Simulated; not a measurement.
# Magnetic state of GdCuSi from several starts, part 2 of 2

Wanted: the moments of GdCuSi and the energy of each order that was tried.

Plane-wave spin-polarised DFT; first run at PBEsol with U = 6 eV on Gd f; each input names its own settings.

So far, largest site moment (μB): step 2 (run 1 (ferro +)) 7.15; step 3 (run 2 (antiferro q=(0,0,1/2) +−)) 7.10.

### Step 4. Order 3, typed as antiferro q=(0,1/2,1/2) +−

Level of this step: PBEsol with U = 6 eV on Gd f; plane-wave spin-polarised DFT, collinear, default PAW files, self-consistent single point.

The density is converged from the given moments; the state reached depends on that start.

This order needs a doubled cell of 6 atoms.

This run holds the same structure in another cell (b 4.085 → 8.169 Å, c 8.067 → 5.740 Å, α 90.0 → 44.6°, β 90.0 → 110.8°).

Input file input.yaml:

```yaml
crystal:
  lattice:
    - [4.0846135768, 0.0, 0.0]
    - [-4.0846135768, 7.0747582444, 0.0]
    - [-2.0423067884, 3.5373791222, 4.033322]
  atoms:
    - { symbol: Gd, position: [0.66666667, 0.166666665, 0.0], spin: 7.0 }
    - { symbol: Gd, position: [0.66666667, 0.666666665, 0.0], spin: -7.0 }
    - { symbol: Si, position: [0.33333333, 0.083333335, 0.5] }
    - { symbol: Si, position: [0.33333333, 0.583333335, 0.5] }
    - { symbol: Cu, position: [0.0, 0.75, 0.5] }
    - { symbol: Cu, position: [0.0, 0.25, 0.5] }
magnetization:
  spin_polarized: true
kpoints:
  mp_grid: { grid: [11, 11, 11] }
hamiltonian:
  xc: pbesol
  hubbard:
    sites: [{ species: Gd, l: f, u_eff: 6.0 }]
    projectors: ortho-atomic
scf:
  occupations: { method: fermi_dirac, width: 0.1 }
  lower_state_search: "off"
checkpoint:
  write: ground.run
  compress: false
  write_wavefunctions: false
  write_every: 100000
```

Started as:

```
$ dft run input.yaml --threads 4 --pin off --max-ram 8192MiB --backend cpu --events-out ev --progress --plain --runs-dir out
```

Numbers of over 12 decimals in the logs are rounded to 6 here.

The program printed:

```text
[...]
Crystal: 6 atoms, lattice volume = 116.554 Å³
Basis set: ecut = 420 eV, 2297 PW (Γ)
Bands: 58, of which v1, the nominal top of the filled ones, is band 41 counted from 1 (40 counted from 0)
Symmetry: 4 space group operations
[...]
k-points: 216 of 1331 (time reversal used)
[...]
Starting moments: Σ|m| = 14 μB on 2 of 6 sites
[...]
Per-site moments (μB) at R_I (Å): [(7.101113, 1.279965), (-7.101113, 1.279965), (-3.910410859174896e-16, 0.972779), (1.300640122391958e-16, 0.972779), (-8.663489748234112e-17, 0.972779), (-1.3371133291612348e-16, 0.972779)]
Free energy (F): -32880.062422 eV
[...]
Internal energy: -32879.924712 eV  (E = F + TS)
E sigma→0 (E₀):  -32879.993567 eV
Entropy (-TS):   -0.137710 eV (-22.952 meV/atom)
Fermi energy:    12.407466 eV
[...]
Occupation matrices written to <dir>
[key lines of the parts left out:]
SCF converged after 15 iterations
Magnetization: 0.0000 μB (41.0000 up, 41.0000 down)
```

The job ended after 63 s (4 threads of Arm Neoverse V2, shared host; peak memory 2.1 GiB).

Site moment by atom:

```csv
atom,site moment (μB)
Gd1,7.10
Gd2,-7.10
Si3,0.00
Si4,0.00
Cu5,0.00
Cu6,0.00
```

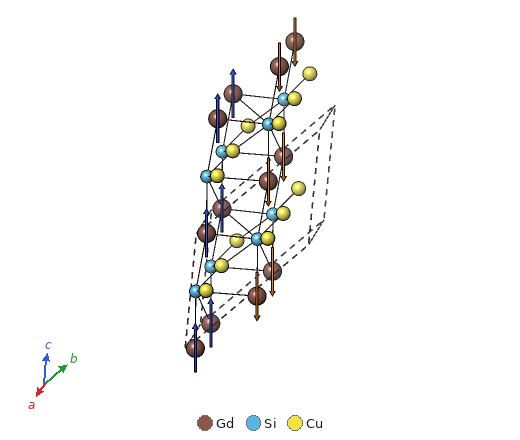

Site moment as arrows, the longest 7.10 μB. Up and down stand for the sign. Arrows give size and sign along the axis of quantisation, drawn up and down the page. The two directions have two colours. 2×1×2 cells are drawn. Some periodic images of atoms are drawn too.

The run ends antiferromagnetic, with moments up to 7.10 μB, 6.16 meV an atom above the first run in free energy.

### Step 5. Order 4, typed as antiferro q=(0,1/2,0) +−

This order needs a doubled cell of 6 atoms.

This run holds the same structure in another cell (c 5.740 → 4.033 Å, α 44.6 → 90.0°, β 110.8 → 90.0°).

input.yaml, the sections that differ from step 4:

```yaml
crystal:
  lattice:
    - [4.0846135768, 0.0, 0.0]
    - [-4.0846135768, 7.0747582444, 0.0]
    - [0.0, 0.0, 4.033322]
  atoms:
    - { symbol: Gd, position: [0.66666667, 0.166666665, 0.0], spin: 7.0 }
    - { symbol: Gd, position: [0.66666667, 0.666666665, 0.0], spin: -7.0 }
    - { symbol: Si, position: [0.33333333, 0.333333335, 0.5] }
    - { symbol: Si, position: [0.33333333, 0.833333335, 0.5] }
    - { symbol: Cu, position: [0.0, 0.0, 0.5] }
    - { symbol: Cu, position: [0.0, 0.5, 0.5] }
kpoints:
  mp_grid: { grid: [12, 6, 10] }
# magnetization, hamiltonian, scf, checkpoint: as in step 4
```

The program printed:

```text
[...]
Crystal: 6 atoms, lattice volume = 116.554 Å³
Basis set: ecut = 420 eV, 2299 PW (Γ)
Bands: 58, of which v1, the nominal top of the filled ones, is band 41 counted from 1 (40 counted from 0)
Symmetry: 4 space group operations
[...]
k-points: 150 of 720 (time reversal used)
[...]
Starting moments: Σ|m| = 14 μB on 2 of 6 sites
[...]
Per-site moments (μB) at R_I (Å): [(7.106519, 1.279965), (-7.106519, 1.279965), (-0.00717295, 0.972779), (0.00717295, 0.972779), (0.00828054, 0.972779), (-0.00828054, 0.972779)]
Free energy (F): -32880.066323 eV
[...]
Internal energy: -32879.931866 eV  (E = F + TS)
E sigma→0 (E₀):  -32879.999095 eV
Entropy (-TS):   -0.134457 eV (-22.410 meV/atom)
Fermi energy:    12.406335 eV
[...]
Occupation matrices written to <dir>
[key lines of the parts left out:]
SCF converged after 15 iterations
Magnetization: 0.0000 μB (41.0000 up, 41.0000 down)
```

Wall time 43 s (4 threads); peak memory 1.6 GiB; 2.8 min of CPU time.

The run ends antiferromagnetic, with moments up to 7.11 μB, 5.51 meV an atom above the first run in free energy.

### Step 6. Ranking

Lowest of the starts tried; no proof of the ground state. Ranking, by row:

```csv
typed order,final state,order kept,energy over the lowest (meV an atom),energy (meV a magnetic atom),largest moment (μB),net moment (μB a cell),atoms
ferro +,ferromagnetic,yes,0,0,7.15,7.432,3
"antiferro q=(0,1/2,0) +-",antiferromagnetic,yes,5.512,16.54,7.107,0,6
"antiferro q=(0,1/2,1/2) +-",antiferromagnetic,yes,6.162,18.48,7.101,0,6
"antiferro q=(0,0,1/2) +-",antiferromagnetic,yes,6.978,20.93,7.096,0,6
```

### Step 7. Check by the couplings

Couplings from a run on the lowest state (constrained moments), the nearest shells, then any above a tenth of the largest J:

```csv
pair,distance (Å),mean J (meV),range within the shell (meV)
Gd–Gd,4.03,1.09,0
Gd–Gd,4.08,0.776,0
Gd–Gd,5.74,0.292,0
Gd–Gd,7.07,-0.0686,0
Gd–Gd,8.07,-0.151,0
Gd–Gd,8.14,0.257,0
Gd–Gd,8.17,0.0369,0
Gd–Gd,9.04,-0.0452,0
```

With E = −Σ J e·e over ordered pairs, summed pair by pair out to 11.48 Å, the orders cost (meV a magnetic atom):

```csv
typed order,self-consistent,from the couplings
ferro +,0.0,0.0
"antiferro q=(0,1/2,0) +-",16.5,14.8
"antiferro q=(0,1/2,1/2) +-",18.5,16.2
"antiferro q=(0,0,1/2) +-",20.9,19.0
```

### Step 8. Outcome

```json
{"lowest state found": "ferromagnetic (typed ferro +)", "largest site moment in that state": "7.15 μB", "net moment a cell in that state": "7.43 μB", "next state": "antiferromagnetic, 16.5 meV a magnetic atom higher"}
```

Of the runs that finished, the ferromagnetic state from the start «ferro +» lies lowest, with moments up to 7.15 μB, 17 meV a magnetic atom below the next, an antiferromagnetic state. The moments on Gd change by no more than 1 % between the orders, so they keep their size. The couplings rank the orders as the self-consistent runs do; the largest miss is 2.26 meV, on an order at 18.5 meV. These are free energies at a smearing of 0.1 eV; extrapolated to zero width the step to the next state is 19.8 meV a magnetic atom.

Caveats: The k meshes of the cells are not all equivalent, which blurs small differences. Only free energies at a smearing of 0.1 eV are compared; with states at the Fermi level the differences shift at zero width. Only 4 distinct collinear end states were compared; further patterns, canted and longer-period orders are not in the ranking. The cell is a computed entry of a database, at its computed volume; whether it is the phase that this substance takes at low temperature was not checked, so the results belong to this structure alone. The program's own search for lower states was off in the run that this rests on. The 4f shell is half filled, so it carries no orbital moment to first order.

[Logs and program files are shortened in this print: banners, set-up blocks, solver, clock and traceback lines can be left out without a mark of their own.]

[Logs are printed without paths, hosts, clocks, repeated set-up lines and the standing remarks that a program may print on its own settings, such as how far it seeks lower states.]

[Hosts, paths, dates, database ids (printed as entryN), source tags and the programs' standing remarks are cut or masked in the printed files.]

[Where a cell is said to come from a database of computed structures, the database is the Materials Project.]
